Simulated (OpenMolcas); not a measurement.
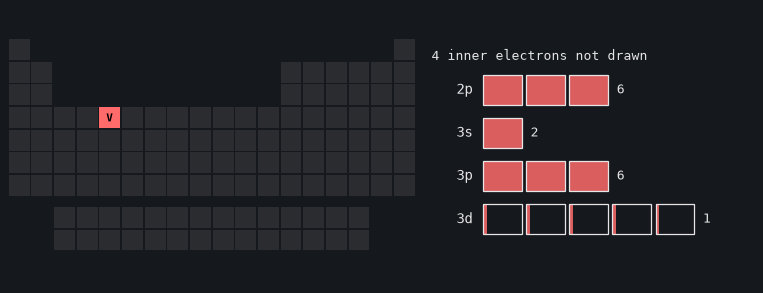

Left, the place of vanadium in the periodic table; right, the outer shells of the leading configuration of the lowest level: a box for each of the 2l + 1 orbitals, shaded by the share of the shell that is filled, with the electron count at the right.

Multiconfigurational calculation, with input and output: V⁴⁺

System: V⁴⁺, among 8 point charges of −1.5 e at 1.86 Å, cube (Oh), whose field is part of the energies.
Method: state-averaged CASSCF, active space 1 electron in the shell 3d, basis ANO-RCC-VDZP, DKH2 scalar Hamiltonian, spin-orbit coupling by RASSI with atomic mean-field integrals (OpenMolcas).

## Input
```
&GATEWAY
Coord
1

V 0.0 0.0 0.0
Basis=ANO-RCC-VDZP
Group=XYZ
NoMove
AngMom=0.0 0.0 0.0
AMFI
XField
4 Angstrom 0
1.073872 1.073872 1.073872 -1.500000
1.073872 1.073872 -1.073872 -1.500000
1.073872 -1.073872 1.073872 -1.500000
1.073872 -1.073872 -1.073872 -1.500000
&SEWARD
&RASSCF
FileOrb=start.orb
Symmetry=1
Spin=2
nActEl=1 0 0
Inactive=3 6
Ras2=5 0
CIRoot=5 5 1
SDav=5
CIMx=300
Iter=120 100
PrWF=0.3
OrbListing=Nothing
MaxOrb=0
>>> COPY $Project.JobIph JOB001
&RASSI
NrOfJobIphs=1 5
1 2 3 4 5
IphNames
JOB001
EJob
SpinOrbit
DIPRint=1.0
SOCoupling=1000.0
Subsets=2
Property=9
'ANGMOM' 1 'ANGMOM' 2 'ANGMOM' 3 'MLTPL  1' 1 'MLTPL  1' 2 'MLTPL  1' 3
'AMFI' 1 'AMFI' 2 'AMFI' 3
SOProperty=3
'ANGMOM' 1 'ANGMOM' 2 'ANGMOM' 3
```

The file start.orb holds starting orbitals from an earlier step. A driver script formed the levels outside the program, from RASSI's spin-orbit matrix and the active-space energies, averaged over the components of each term or state.

Run as:
```bash
OMP_NUM_THREADS=1 MOLCAS_MEM=1689 MOLCAS_PROJECT=a pymolcas a.inp > a.log  # once for each step of the input, in one work folder
```

## Log (extracts)
```
--- SEWARD ---
Basis set label: V.ANO-RCC...5S4P2D1F.

      Electronic valence basis set:
      ------------------
      Associated Effective Charge  23.000000 au
      Associated Actual Charge     23.000000 au
      Nuclear Model: Point charge

      Shell  nPrim  nBasis  Cartesian Spherical Contaminant
         s      21       5        X
         p      15       4        X
         d      10       2                 X
         f       6       1                 X
                  Relativistic Douglas-Kroll-Hess integrals:
                    - DKH order of Hamiltonian: 2
                    - DKH order of Properties : 0
                  Atomic mean-field integrals
--- RASSCF ---
Wave function specifications:
      -----------------------------

      Number of closed shell electrons          18
      Number of electrons in active shells       1
      Max number of holes in RAS1 space          0
      Max nr of electrons in RAS3 space          0
      Number of inactive orbitals                9
      Number of active orbitals                  5
      Number of secondary orbitals              20
      Spin quantum number                      0.5
      State symmetry                             1
Orbital specifications:
      -----------------------

      Symmetry species                           1   2
                                                ag  au
      Frozen orbitals                            0   0
      Inactive orbitals                          3   6
      Active orbitals                            5   0
      RAS1 orbitals                              0   0
      RAS2 orbitals                              5   0
      RAS3 orbitals                              0   0
      Secondary orbitals                         7  13
      Deleted orbitals                           0   0
      Number of basis functions                 15  19
      Number of CSFs                             5
      Number of root(s) required                 5
      Iter CI   SX   CI       RASSCF       Energy    max ROT     max BLB   max BLB  Level Ln srch  Step   QN
          iter iter root      energy       change     param      element    value   shift minimum  type update
 Nr of preliminary CI iterations:   1
        1   1    6    0  -958.07954682    0.00E+00  -2.38E-01*   6  12 2 -5.30E-01*  0.69   0.00    SX    NO
        2   1    6    0  -958.33457680   -2.55E-01* -6.39E-02    6   9 2  4.63E-02*  0.79   0.00    SX    NO
        3   1    5    0  -958.34395599   -9.38E-03* -1.86E-02    4  10 2  1.34E-02*  0.82   0.00    SX    NO
        4   1    4    0  -958.34480739   -8.51E-04*  6.42E-03    4  10 2  5.59E-03*  0.82   0.00    SX    NO
        5   1    4    0  -958.34489910   -9.17E-05* -3.11E-03    6  12 2  1.94E-03*  0.82   1.49    LS   YES
        6   1    4    0  -958.34491026   -1.12E-05* -2.41E-04    1  10 2  2.34E-04*  0.82   1.01    QN   YES
        7   1    4    0  -958.34491036   -9.50E-08* -9.63E-05    6   9 2 -5.87E-05   0.82   1.35    QN   YES
        8   1    3    0  -958.34491037   -8.22E-09  -4.33E-06    2  11 2 -8.16E-06   0.82   1.03    QN   YES
      Convergence after  8 iterations
        9   1    3    0  -958.34491037   -4.66E-11  -4.33E-06    3  12 2 -1.34E-06   0.82   1.03    QN   YES
      Natural orbitals and occupation numbers for root  1
      sym 1:   0.000000   0.000000   0.000000   0.000000   1.000000
      Natural orbitals and occupation numbers for root  2
      sym 1:  -0.000000   0.000000   1.000000   0.000000  -0.000000
      Natural orbitals and occupation numbers for root  3
      sym 1:   1.000000  -0.000000   0.000000   0.000000  -0.000000
::    RASSCF root number  1 Total energy:   -958.35535080
::    RASSCF root number  2 Total energy:   -958.35535080
::    RASSCF root number  3 Total energy:   -958.33795008
::    RASSCF root number  4 Total energy:   -958.33795008
::    RASSCF root number  5 Total energy:   -958.33795008
--- RASSI ---
SPIN-FREE ENERGIES:
  (Shifted by EMIN (a.u.) =       -958.3553508017)

 SF State       Relative EMIN(au)   Rel lowest level(eV)    D:o, cm**(-1)      L_eff

     1             0.0000000000        0.0000000000              0.0000         2.0
     2             0.0000000000        0.0000000000              0.0000         2.0
     3             0.0174007240        0.4734978225           3819.0175         2.0
     4             0.0174007240        0.4734978225           3819.0175         2.0
     5             0.0174007240        0.4734978225           3819.0175         2.0
     Dipole printing threshold changed to   1.00000000E+00
Eigenvalues of complex Hamiltonian:
   -----------------------------------
  (Shifted by EMIN (a.u.) =       -958.3553508017)

 SO State       Relative EMIN(au)   Rel lowest level(eV)    D:o, cm**(-1)     J-value

     1            -0.0001047972        0.0000000000              0.0000         2.0
     2            -0.0001047972        0.0000000000              0.0000         1.6
     3            -0.0001047972        0.0000000000              0.0000         1.6
     4            -0.0001047972        0.0000000000              0.0000         1.1
     5             0.0169538365        0.4641890686           3743.9373         1.8
     6             0.0169538365        0.4641890686           3743.9373         1.8
     7             0.0169538365        0.4641890686           3743.9373         1.4
     8             0.0169538365        0.4641890686           3743.9373         1.4
     9             0.0185040935        0.5063737105           4084.1794         2.0
    10             0.0185040935        0.5063737105           4084.1794         2.0
Weights of the five most important spin-orbit-free states for each spin-orbit state.

 SO State  Total energy (au)           Spin-free states, spin, and weights
 -------------------------------------------------------------------------------------------------------
    1        -0.000105       2 0.5  0.9797    1 0.5  0.0141    5 0.5  0.0032    4 0.5  0.0023    3 0.5  0.0007
    2        -0.000105       2 0.5  0.5803    1 0.5  0.4136    4 0.5  0.0036    3 0.5  0.0022    5 0.5  0.0004
    3        -0.000105       1 0.5  0.5694    2 0.5  0.4245    5 0.5  0.0036    3 0.5  0.0022    4 0.5  0.0003
    4        -0.000105       1 0.5  0.9906    2 0.5  0.0033    3 0.5  0.0031    4 0.5  0.0020    5 0.5  0.0010
    5         0.016954       5 0.5  0.6626    3 0.5  0.1666    4 0.5  0.1647    2 0.5  0.0043    1 0.5  0.0018
    6         0.016954       5 0.5  0.6626    3 0.5  0.1666    4 0.5  0.1647    2 0.5  0.0043    1 0.5  0.0018
    7         0.016954       4 0.5  0.4978    3 0.5  0.4960    1 0.5  0.0043    2 0.5  0.0018    5 0.5  0.0000
    8         0.016954       4 0.5  0.4978    3 0.5  0.4960    1 0.5  0.0043    2 0.5  0.0018    5 0.5  0.0000
    9         0.018504       3 0.5  0.3333    5 0.5  0.3333    4 0.5  0.3333    1 0.5  0.0000    2 0.5  0.0000
   10         0.018504       5 0.5  0.3333    3 0.5  0.3333    4 0.5  0.3333    1 0.5  0.0000    2 0.5  0.0000
 -------------------------------------------------------------------------------------------------------
```

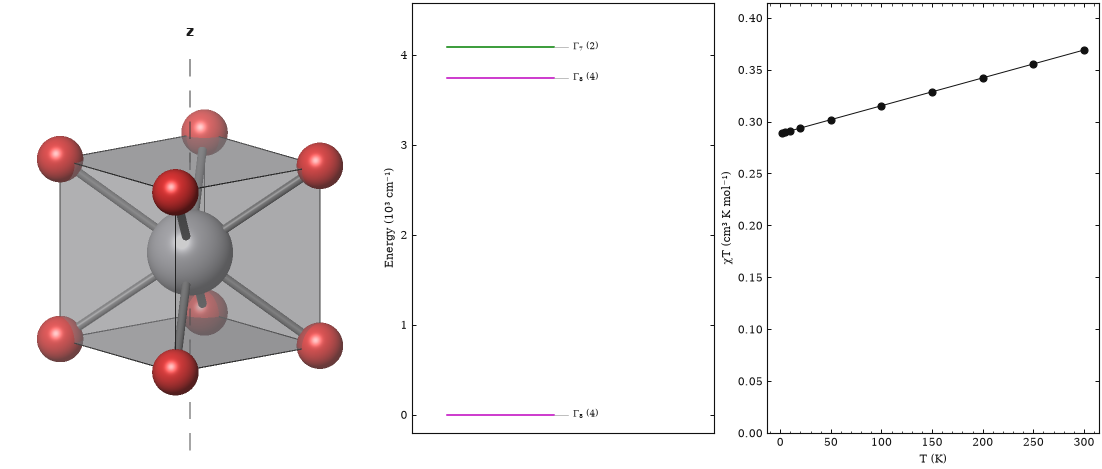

V⁴⁺ (3d) among 8 point charges of −1.5 e at 1.86 Å, arranged as: cube (Oh), with its levels and susceptibility. Labels give the representation in O, Td, D4 or D3 as the site allows (double group for half-integer spin) where it could be assigned and, in brackets, the degeneracy; spin-free states, where drawn, share the zero of the spin-orbit levels. Powder susceptibility by Van Vleck's formula. The ground level is Γ₈, 4-fold degenerate, 100 % from states of spin multiplicity 2. The next level lies at 3,740 cm⁻¹ (Γ₈). χT is 0.289 cm³ K mol⁻¹ at 2 K and 0.369 at 300 K, an effective moment of 1.72 μB.

## Results in brief

```tsv
quantity	value
outcome	converged
energy of the lowest spin-free term	−958.35535 hartree
energy of the lowest spin-orbit level	−958.35546 hartree
largest spread among components of a term	0.0 cm⁻¹
hardware	1 CPU thread, shared host
wall time	1.4 s
```

## Notes

To bear in mind: orbital doublet at a regular site, Jahn-Teller distortion not allowed for; point charges lack covalency, field too small at true ligand charges.
